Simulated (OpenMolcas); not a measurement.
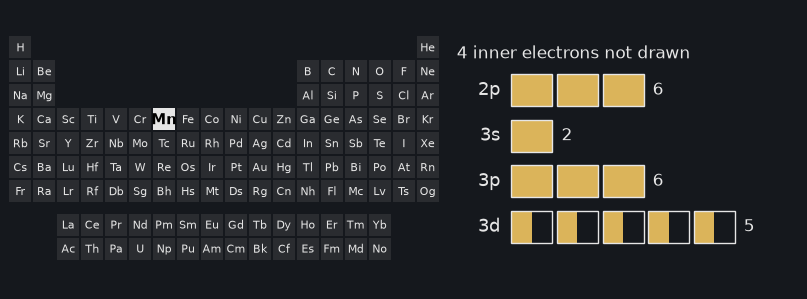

Left, the place of manganese in the periodic table; right, the outer shells of the leading configuration of the lowest level: a box for each of the 2l + 1 orbitals, shaded by the share of the shell that is filled, with the electron count at the right.

**Multiconfigurational calculation for Mn²⁺ (part 1 of 2)**

- system: Mn²⁺, among 6 point charges of −2.2 e at 1.6 Å, octahedron (Oh), whose field is part of the energies.
- method: state-averaged CASSCF, active space 5 electrons in the shell 3d, basis ANO-RCC-VDZP, DKH2 scalar Hamiltonian, spin-orbit coupling by RASSI with atomic mean-field integrals (OpenMolcas)

Output (extracts):
```
--- SEWARD ---
Basis set label: MN.ANO-RCC...5S4P2D1F.

      Electronic valence basis set:
      ------------------
      Associated Effective Charge  25.000000 au
      Associated Actual Charge     25.000000 au
      Nuclear Model: Point charge

      Shell  nPrim  nBasis  Cartesian Spherical Contaminant
         s      21       5        X
         p      15       4        X
         d      10       2                 X
         f       6       1                 X
                  Relativistic Douglas-Kroll-Hess integrals:
                    - DKH order of Hamiltonian: 2
                    - DKH order of Properties : 0
                  Atomic mean-field integrals
--- RASSCF ---
Wave function specifications:
      -----------------------------

      Number of closed shell electrons          18
      Number of electrons in active shells       5
      Max number of holes in RAS1 space          0
      Max nr of electrons in RAS3 space          0
      Number of inactive orbitals                9
      Number of active orbitals                  5
      Number of secondary orbitals              20
      Spin quantum number                      2.5
      State symmetry                             1
Orbital specifications:
      -----------------------

      Symmetry species                           1   2
                                                ag  au
      Frozen orbitals                            0   0
      Inactive orbitals                          3   6
      Active orbitals                            5   0
      RAS1 orbitals                              0   0
      RAS2 orbitals                              5   0
      RAS3 orbitals                              0   0
      Secondary orbitals                         7  13
      Deleted orbitals                           0   0
      Number of basis functions                 15  19
      Number of CSFs                             1
      Number of root(s) required                 1
      Iter CI   SX   CI       RASSCF       Energy    max ROT     max BLB   max BLB  Level Ln srch  Step   QN
          iter iter root      energy       change     param      element    value   shift minimum  type update
 Nr of preliminary CI iterations:   1
      Total energies have been shifted. Add                -1000.00 au
        1   1    7    1  -165.36970095    0.00E+00  -1.10E-01*   8  15 1  1.29E-01*  0.00   0.00    SX    NO
        2   1    7    1  -165.40103843   -3.13E-02*  5.68E-02    6  12 2  6.02E-02*  0.00   0.00    SX    NO
        3   1    7    1  -165.40298684   -1.95E-03* -3.59E-02    5  11 2 -7.09E-02*  0.00   0.00    SX    NO
        4   1    7    1  -165.40344583   -4.59E-04*  3.96E-02    4  10 2  6.57E-02*  0.00   0.00    SX    NO
        5   1    7    1  -165.40330862    1.37E-04* -1.32E-02    4  10 2 -6.63E-02*  0.00   0.50    LS   YES
        6   1    6    1  -165.40695689   -3.65E-03* -6.56E-03    5  11 2 -2.22E-02*  0.00   1.51    LS   YES
        7   1    5    1  -165.40742625   -4.69E-04* -8.84E-04    6  13 1  1.14E-03*  0.00   1.03    QN   YES
        8   1    4    1  -165.40742878   -2.53E-06* -1.70E-04    8  15 1  1.46E-04*  0.00   1.19    QN   YES
        9   1    4    1  -165.40742888   -9.86E-08*  8.55E-06    4  10 2 -1.92E-05   0.00   1.03    QN   YES
       10   1    3    1  -165.40742888   -4.88E-10   1.10E-06    4  10 2 -3.71E-06   0.00   1.17    QN   YES
      Convergence after 10 iterations
       11   1    3    1  -165.40742888   -1.27E-11   1.10E-06    3  10 1 -1.10E-07   0.00   1.17    QN   YES
      Natural orbitals and occupation numbers for root  1
      sym 1:   1.000000   1.000000   1.000000   1.000000   1.000000
::    RASSCF root number  1 Total energy:  -1165.40742888
--- RASSCF ---
Wave function specifications:
      -----------------------------

      Number of closed shell electrons          18
      Number of electrons in active shells       5
      Max number of holes in RAS1 space          0
      Max nr of electrons in RAS3 space          0
      Number of inactive orbitals                9
      Number of active orbitals                  5
      Number of secondary orbitals              20
      Spin quantum number                      1.5
      State symmetry                             1
Orbital specifications:
      -----------------------

      Symmetry species                           1   2
                                                ag  au
      Frozen orbitals                            0   0
      Inactive orbitals                          3   6
      Active orbitals                            5   0
      RAS1 orbitals                              0   0
      RAS2 orbitals                              5   0
      RAS3 orbitals                              0   0
      Secondary orbitals                         7  13
      Deleted orbitals                           0   0
      Number of basis functions                 15  19
      Number of CSFs                            24
      Number of root(s) required                24
      Iter CI   SX   CI       RASSCF       Energy    max ROT     max BLB   max BLB  Level Ln srch  Step   QN
          iter iter root      energy       change     param      element    value   shift minimum  type update
 Nr of preliminary CI iterations:   1
      Total energies have been shifted. Add                -1000.00 au
        1   1    3    0  -165.22855643    0.00E+00   2.37E-02    8  15 1 -2.67E-02*  0.00   0.00    SX    NO
        2   1    6    0  -165.22922169   -6.65E-04* -1.86E-02    4  12 2 -3.57E-02*  0.00   0.00    SX    NO
        3   1    7    0  -165.22923400   -1.23E-05*  1.95E-02    4  12 2  3.08E-02*  0.00   0.00    SX    NO
        4   1    7    0  -165.22917864    5.54E-05* -1.96E-02    4  12 2 -3.23E-02*  0.00   0.00    SX    NO
        5   1    7    0  -165.22917558    3.06E-06*  1.32E-02    4  12 2  3.26E-02*  0.00   0.50    SX   YES
        6   1    6    0  -165.23004377   -8.68E-04* -3.30E-03    4  12 2 -1.09E-02*  0.00   0.75    QN   YES
        7   1    5    0  -165.23015901   -1.15E-04* -1.10E-04    4  12 2 -2.19E-04*  0.00   1.03    QN   YES
        8   1    4    0  -165.23015910   -9.07E-08* -2.87E-06    4  12 2  1.44E-05   0.00   1.00    QN   YES
        9   1    3    0  -165.23015910   -1.31E-10  -7.24E-07    4  12 2  2.49E-06   0.00   1.24    QN   YES
      Convergence after  9 iterations
       10   1    3    0  -165.23015910   -4.32E-12  -7.24E-07    6  10 2 -4.53E-08   0.00   1.24    QN   YES
      Natural orbitals and occupation numbers for root  1
      sym 1:   1.966007   1.001669   0.998043   0.033983   1.000298
      Natural orbitals and occupation numbers for root  2
      sym 1:   1.006645   1.009250   0.042594   1.957082   0.984428
      Natural orbitals and occupation numbers for root  3
      sym 1:   0.984624   1.957241   0.042440   1.009064   1.006630
::    RASSCF root number  1 Total energy:  -1165.33199082
::    RASSCF root number  2 Total energy:  -1165.33199082
::    RASSCF root number  3 Total energy:  -1165.33199082
::    RASSCF root number  4 Total energy:  -1165.30139752
::    RASSCF root number  5 Total energy:  -1165.30139752
::    RASSCF root number  6 Total energy:  -1165.30139752
::    RASSCF root number  7 Total energy:  -1165.27173048
::    RASSCF root number  8 Total energy:  -1165.27173048
::    RASSCF root number  9 Total energy:  -1165.26906761
::    RASSCF root number 10 Total energy:  -1165.25890062
::    RASSCF root number 11 Total energy:  -1165.25890062
::    RASSCF root number 12 Total energy:  -1165.25890062
::    RASSCF root number 13 Total energy:  -1165.23095807
::    RASSCF root number 14 Total energy:  -1165.23095807
::    RASSCF root number 15 Total energy:  -1165.21053706
::    RASSCF root number 16 Total energy:  -1165.21053706
::    RASSCF root number 17 Total energy:  -1165.21053706
::    RASSCF root number 18 Total energy:  -1165.15544429
::    RASSCF root number 19 Total energy:  -1165.14923544
::    RASSCF root number 20 Total energy:  -1165.14923544
::    RASSCF root number 21 Total energy:  -1165.14923544
::    RASSCF root number 22 Total energy:  -1165.11258170
::    RASSCF root number 23 Total energy:  -1165.11258170
::    RASSCF root number 24 Total energy:  -1165.11258170
--- RASSCF ---
Wave function specifications:
      -----------------------------

      Number of closed shell electrons          18
      Number of electrons in active shells       5
      Max number of holes in RAS1 space          0
      Max nr of electrons in RAS3 space          0
      Number of inactive orbitals                9
      Number of active orbitals                  5
      Number of secondary orbitals              20
      Spin quantum number                      0.5
      State symmetry                             1
Orbital specifications:
      -----------------------

      Symmetry species                           1   2
                                                ag  au
      Frozen orbitals                            0   0
      Inactive orbitals                          3   6
      Active orbitals                            5   0
      RAS1 orbitals                              0   0
      RAS2 orbitals                              5   0
      RAS3 orbitals                              0   0
      Secondary orbitals                         7  13
      Deleted orbitals                           0   0
      Number of basis functions                 15  19
      Number of CSFs                            75
      Number of root(s) required                75
      Iter CI   SX   CI       RASSCF       Energy    max ROT     max BLB   max BLB  Level Ln srch  Step   QN
          iter iter root      energy       change     param      element    value   shift minimum  type update
 Nr of preliminary CI iterations:   1
      Total energies have been shifted. Add                -1000.00 au
        1   1    4    0  -165.12475304    0.00E+00   1.15E-02    6  13 1 -1.20E-02*  0.00   0.00    SX    NO
        2   1    7    0  -165.12498597   -2.33E-04* -1.09E-02    6  12 2 -2.12E-02*  0.00   0.00    SX    NO
        3   1    7    0  -165.12497514    1.08E-05*  1.15E-02    6  12 2  1.86E-02*  0.00   0.00    SX    NO
        4   1    7    0  -165.12494567    2.95E-05*  1.18E-02    6  12 2 -1.98E-02*  0.00   0.00    SX    NO
        5   1    7    0  -165.12492637    1.93E-05*  8.25E-03    6  12 2  2.04E-02*  0.00   0.49    SX   YES
        6   1    6    0  -165.12526395   -3.38E-04* -2.23E-03    6  12 2 -7.63E-03*  0.00   0.73    QN   YES
        7   1    4    0  -165.12532037   -5.64E-05* -4.92E-05    6  12 2 -1.08E-04*  0.00   1.02    QN   YES
        8   1    3    0  -165.12532039   -1.97E-08* -1.16E-06    6  12 2  5.46E-06   0.00   1.00    QN   YES
        9   1    2    0  -165.12532039   -2.02E-11   2.23E-07    5  10 2  9.55E-07   0.00   1.23    QN   YES
      Convergence after  9 iterations
       10   1    2    0  -165.12532039    2.27E-13   2.23E-07    6  16 2  5.66E-08   0.00   1.23    QN   YES
      Natural orbitals and occupation numbers for root  1
      sym 1:   0.076110   1.036694   1.927825   0.025576   1.933795
      Natural orbitals and occupation numbers for root  2
      sym 1:   0.021797   1.914486   1.055547   0.093126   1.915044
      Natural orbitals and occupation numbers for root  3
      sym 1:   0.025761   1.934647   1.928743   0.075200   1.035650
::    RASSCF root number  1 Total energy:  -1165.31465169
::    RASSCF root number  2 Total energy:  -1165.31465169
::    RASSCF root number  3 Total energy:  -1165.31465169
::    RASSCF root number  4 Total energy:  -1165.27242815
::    RASSCF root number  5 Total energy:  -1165.26552402
::    RASSCF root number  6 Total energy:  -1165.26552402
::    RASSCF root number  7 Total energy:  -1165.26552402
::    RASSCF root number  8 Total energy:  -1165.26110741
::    RASSCF root number  9 Total energy:  -1165.26110741
::    RASSCF root number 10 Total energy:  -1165.26110741
::    RASSCF root number 11 Total energy:  -1165.25268573
::    RASSCF root number 12 Total energy:  -1165.25268573
::    RASSCF root number 13 Total energy:  -1165.22326641
::    RASSCF root number 14 Total energy:  -1165.22326641
::    RASSCF root number 15 Total energy:  -1165.22326641
::    RASSCF root number 16 Total energy:  -1165.21330896
::    RASSCF root number 17 Total energy:  -1165.21299594
::    RASSCF root number 18 Total energy:  -1165.21299594
::    RASSCF root number 19 Total energy:  -1165.20557480
::    RASSCF root number 20 Total energy:  -1165.20557480
::    RASSCF root number 21 Total energy:  -1165.20557480
::    RASSCF root number 22 Total energy:  -1165.19286887
::    RASSCF root number 23 Total energy:  -1165.19286887
::    RASSCF root number 24 Total energy:  -1165.19286887
::    RASSCF root number 25 Total energy:  -1165.18546038
::    RASSCF root number 26 Total energy:  -1165.16922412
::    RASSCF root number 27 Total energy:  -1165.16922412
::    RASSCF root number 28 Total energy:  -1165.16859613
::    RASSCF root number 29 Total energy:  -1165.16859613
::    RASSCF root number 30 Total energy:  -1165.16859613
```

(Continued in part 2.) Outcome of the run: converged.

The OpenMolcas run behind this took 19 s (wall time) on one thread of AMD EPYC 9R45 (Zen 5). Command: `OMP_NUM_THREADS=1 MOLCAS_MEM=1689 MOLCAS_PROJECT=a pymolcas a.inp > a.log`. The host was shared with other jobs, which can slow a run.
